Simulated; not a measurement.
# Run report: SiO$_{2}$, single-point calculation

- system: SiO$_{2}$ (9 atoms in the cell)
- method: DFT LDA, scalar-relativistic, plane waves, PAW, no spin polarisation

The structure derives from an entry of the Crystallography Open Database. Figures and captions count atoms from 1; the log counts them from 0 in places.

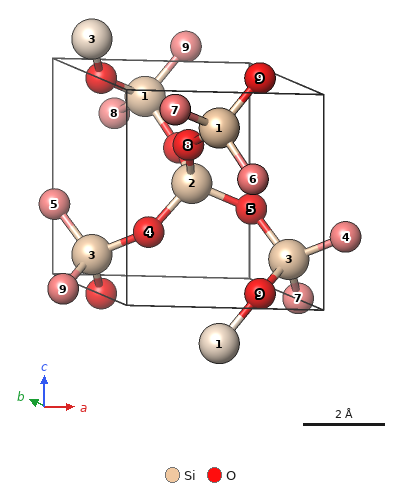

Figure 1. The structure (ball-and-stick view of the reduced cell, seen slightly off an axis; neighbours outside the cell are drawn fainter; atoms are numbered from 1 in the order of the input). An atom can appear more than once, as a periodic image. Near neighbours in the periodic cell (some may lie outside the picture): Si has 4 O at 1.60 to 1.62 Å; O has 2 Si at 1.60 to 1.62 Å.

### The input
```yaml
crystal:
  lattice:
    - [4.2573816869, -2.4585013378, 0.0]
    - [4.2573816869, 2.4585013378, 0.0]
    - [0.0, 0.0, 5.407]
  atoms:
    - { symbol: Si, position: [0.4701, 0.0, 0.1667] }
    - { symbol: Si, position: [0.52995, 0.47005, 0.5] }
    - { symbol: Si, position: [0.0, 0.5299, 0.8333] }
    - { symbol: O, position: [0.2671, 0.5861, 0.7147] }
    - { symbol: O, position: [0.8536, 0.4137, 0.6193] }
    - { symbol: O, position: [0.5863, 0.1464, 0.3807] }
    - { symbol: O, position: [0.146, 0.2679, 0.0493] }
    - { symbol: O, position: [0.4139, 0.7329, 0.2853] }
    - { symbol: O, position: [0.7321, 0.854, 0.9507] }
basis:
  ecutwfc: 420
kpoints:
  mp_grid: { grid: [4, 4, 4] }
hamiltonian:
  xc: lda
scf:
  occupations: { method: gaussian, width: 0.1 }
output:
  forces: true
  stress: true
  eigenvalues: true
```

Machine: 4 threads of Intel Xeon @ 2.70GHz, 189 GiB of memory available, shared host.

Launch command:
```bash
dft run input.yaml --threads 4 --pin off --max-ram 12288MiB --backend cpu --events-out ev --progress --plain --runs-dir out
```

### The program's output
```
Engine: dft, x86_64-unknown-linux-gnu
Pseudopotentials: kind: paw
Pseudopotential: Si, paw, valence charge 4, recommended cutoff 420 eV (normal), Si.paw
Pseudopotential: O, paw, valence charge 6, recommended cutoff 420 eV (normal), O.paw
Functional definition: SPW92
  exchange = slater_x
  correlation = pw_c
Crystal: 9 atoms, lattice volume = 113.188 Å³
Basis set: ecut = 420 eV, 2209 PW (Γ)
Bands: 33, of which v1, the nominal top of the filled ones, is band 24 counted from 1 (23 counted from 0)
Symmetry: 2 space group operations
Space group: C2 (ITA 5), of the structure as read, at distance tolerance 4.8e-5 Å
k-points: 24 of 64 (time reversal used)
Non-local potential: Si, projectors of the file, l = 0: 2, l = 1: 2, l = 2: 2
Non-local potential: O, projectors of the file, l = 0: 2, l = 1: 2, l = 2: 1
PAW form: soft (Blöchl's): semilocal exchange-correlation on the pseudo side does not see the compensation charge
PAW frozen core: Si, regenerated for the run's functional, and the local potential with it (the file was generated under x = pbe(κ = 0.804, μ = 0.2195149727645171), c = pbe(β = 0.06672455060314922))
PAW frozen core: O, regenerated for the run's functional, and the local potential with it (the file was generated under x = pbe(κ = 0.804, μ = 0.2195149727645171), c = pbe(β = 0.06672455060314922))
PAW one-centre angular grid: Si, 110 points (default); XC on 64 Gauss nodes
PAW one-centre angular grid: O, 110 points (default); XC on 64 Gauss nodes
Initial density: superposition of atomic densities (neutral atoms: chi_scale 0, normalization atom), corrected by the library's trained network
Initial wavefunctions: pseudopotential atomic-orbital guess
Functional: x = slater, c = lda
SCF iter   1: F=—  HF=-5168.207360 eV  |F-HF|=—  |Δ(HF+E_count)|=         —  Δρ=1.40e-2  dr2=2.00e-1  ethr=1.77e-3  ⟨swp⟩=6.8  Hψ=4403  notcnv=0  defer=3
preconditioner: auto → Resta (q_TF=auto, 2.365 Å⁻¹)  ε∞=3.1  [insulator: Δε(μ)=5.608 eV  Ē_g=16.579 eV  σ=0.100 eV  W_gap=1.00  n_scr=22 (ndim 8)  ℏωp=24.2 eV  f_vac=0.113  D(μ)=0.00/eV (n_scr^D=0)  ε∞_Penn≈3.1]
SCF iter   2: F=—  HF=-5168.151006 eV  |F-HF|=—  |Δ(HF+E_count)|=   5.64e-2  Δρ=3.71e-3  dr2=5.65e-3  ethr=4.16e-4  ⟨swp⟩=2.0  Hψ=1532  notcnv=0  defer=54
SCF iter   3: F=—  HF=-5168.149567 eV  |F-HF|=—  |Δ(HF+E_count)|=   1.44e-3  Δρ=1.72e-3  dr2=2.09e-3  ethr=1.18e-5  ⟨swp⟩=2.9  Hψ=1178  notcnv=0  defer=30
automatic band count: iteration 3 solves 32 bands in place of 33: the levels show a gap, and the empty bands left out lie too high to hold charge; the band table lists the bands solved (type scf.n_extra_bands for more)
SCF iter   4: F=—  HF=-5168.149003 eV  |F-HF|=—  |Δ(HF+E_count)|=   5.63e-4  Δρ=1.53e-4  dr2=3.39e-5  ethr=4.35e-6  ⟨swp⟩=2.0  Hψ=1170  notcnv=0  defer=30
SCF iter   5: F=—  HF=-5168.149017 eV  |F-HF|=—  |Δ(HF+E_count)|=   1.40e-5  Δρ=2.83e-5  dr2=7.59e-7  ethr=7.06e-8  ⟨swp⟩=2.2  Hψ=1316  notcnv=0  defer=30
SCF iter   6: F=—  HF=-5168.149018 eV  |F-HF|=—  |Δ(HF+E_count)|=   4.20e-7  Δρ=1.37e-5  dr2=1.55e-7  ethr=2.08e-10  ⟨swp⟩=10.1  Hψ=3904  notcnv=0
SCF iter   7: F=-5168.149018 eV  HF=-5168.149018 eV  |F-HF|=3.29e-8  |Δ(HF+E_count)|=   2.73e-9  Δρ=7.84e-6  dr2=5.06e-8  ethr=2.08e-10  ⟨swp⟩=5.0  Hψ=2902  notcnv=0
SCF 1 converged in 7 iterations: F = -5168.149018 eV  dr2 = 5.06e-8
  greatest PAW one-centre occupation: 0.857 electrons in one spin orbital (limit 2), on the O atom at site 7 (counted from 0), in its partial waves of l = 0
SCF converged after 7 iterations
Free energy (F): -5168.149018 eV
Harris-Foulkes:  -5168.149018 eV  (|F-HF|=3.29e-8)
Internal energy: -5168.149018 eV  (E = F + TS)
E sigma→0 (E₀):  -5168.149018 eV
Fermi energy:    5.055589 eV
--- Per-component energies (eV) ---
  E_band       = -219.697360
  E_kinetic    = 1201.946914
  E_local      = -2956.927215  (includes V_loc(G=0)·N_el)
  E_nonlocal   = 376.685030
  E_hartree    = 1051.151879
  E_xc         = -602.533322
  E_vxc        = -705.135168  (∫ρ·V_xc dr)
  E_paw        = -2349.203339  (= ΣΔE_a)
  E_vpaw       = -238.586378  (= ΣTr[D̂ρ^β])
  E_aug_tail   = 0.015947  (compensation charges beyond the density's cutoff)
  E_ewald      = -1890.119432
  E_core_change = 0.834521  (= ΣΔE_core)
  E_smearing   = -0.000000  (= −TS)
  E_closure    = 0.000000  (closes the sum)
  Σ components = -5168.149018   (vs F -5168.149018, Δ=0.00e0)
--- Forces (eV/Å), atoms counted from 1 ---
  atom   1  Si     0.09385162    -0.07068641    -0.13511565
  atom   2  Si     0.00000000     0.05705463    -0.00000000
  atom   3  Si    -0.09385162    -0.07068641     0.13511565
  atom   4  O      0.14476994    -0.08088471    -0.10958698
  atom   5  O     -0.03147672    -0.04448418    -0.03236552
  atom   6  O      0.03147672    -0.04448418     0.03236552
  atom   7  O      0.00855903     0.16749897    -0.15971672
  atom   8  O     -0.14476994    -0.08088471     0.10958698
  atom   9  O     -0.00855903     0.16749897     0.15971672
  max |Σ_I F_I| component: 5.80e-5 eV/Å
--- Stress (GPa, compression-positive) ---
       -0.193298       0.000000       0.220802
        0.000000      -0.608634       0.000000
        0.220802       0.000000      -0.919485
  P = ⅓ Tr σ = -0.5738 GPa (-5.738 kbar)
--- Band table (eV; the first three rows and the last of 24) ---
  k-point 0: bands = ["-17.0006", "-15.4329", "-15.4035", "-14.7535", "-14.7215", "-14.7000", "-6.0878", "-6.0562", "-3.2590", "-3.2413", "-3.0791", "-3.0701", "-0.8096", "-0.7933", "-0.5500", "-0.2839", "0.6872", "0.6924", "0.7124", "1.1724", "1.1865", "1.4927", "1.8564", "1.8687", "7.9380", "11.1846", "11.2022", "11.6961", "11.7145", "12.9333", "13.5952", "14.1224"]
  k-point 1: bands = ["-16.8753", "-15.9977", "-14.9417", "-14.7518", "-14.7299", "-14.6904", "-6.8789", "-5.0323", "-3.4876", "-3.3668", "-3.3124", "-2.6897", "-0.8741", "-0.5538", "-0.4601", "-0.0907", "0.3932", "0.5752", "0.6662", "0.6835", "1.0942", "1.6487", "1.9661", "2.0940", "8.5379", "11.0931", "11.1027", "11.1505", "12.1595", "12.7392", "13.1783", "14.0922"]
  k-point 2: bands = ["-16.5274", "-16.5124", "-14.7520", "-14.7493", "-14.7362", "-14.6837", "-7.1863", "-4.0957", "-4.0676", "-3.4538", "-3.4399", "-2.4818", "-0.5639", "-0.5575", "-0.4743", "0.1397", "0.1469", "0.3450", "0.3491", "0.6397", "0.9558", "1.9751", "1.9764", "2.1074", "9.8854", "9.8875", "10.8845", "11.6699", "11.6824", "12.5716", "13.5533", "13.5972"]
  k-point 23: bands = ["-16.4132", "-15.9739", "-15.5181", "-14.8465", "-14.7562", "-14.7201", "-6.0491", "-5.1017", "-4.2279", "-3.1493", "-2.8884", "-2.7646", "-1.0739", "-1.0460", "-0.2738", "0.0666", "0.0761", "0.6157", "0.9041", "1.0166", "1.2896", "1.3397", "1.5878", "2.0115", "10.9444", "11.3718", "11.5197", "11.6730", "12.1054", "12.3818", "12.6398", "13.0788"]
```

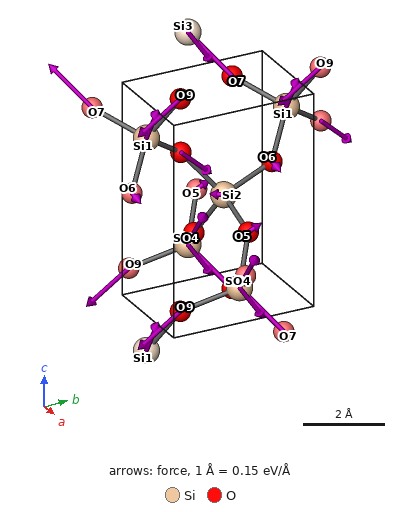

Figure 2. Forces on the atoms as pink arrows (ball-and-stick view of the reduced cell, seen slightly off an axis; neighbours outside the cell are drawn fainter; atoms are numbered from 1 in the order of the input). The largest act on O7, O9 (0.23 eV/Å); O4, O8 (0.20 eV/Å); Si1, Si3 (0.18 eV/Å). The geometry is not a stationary point of this energy.

### Key numbers

```tsv
quantity	value
outcome	converged
space group (tolerance 0.01 Å)	C2 (5)
electrons treated	48
free energy	−5168.1490 eV
Fermi energy	5.056 eV
gap on the k-point mesh	5.77 eV
pressure	−0.57 GPa
largest force (length of the vector)	0.232 eV/Å
wall time	2.5 s (CPU time 7.9 s)
peak memory	0.4 GiB
```
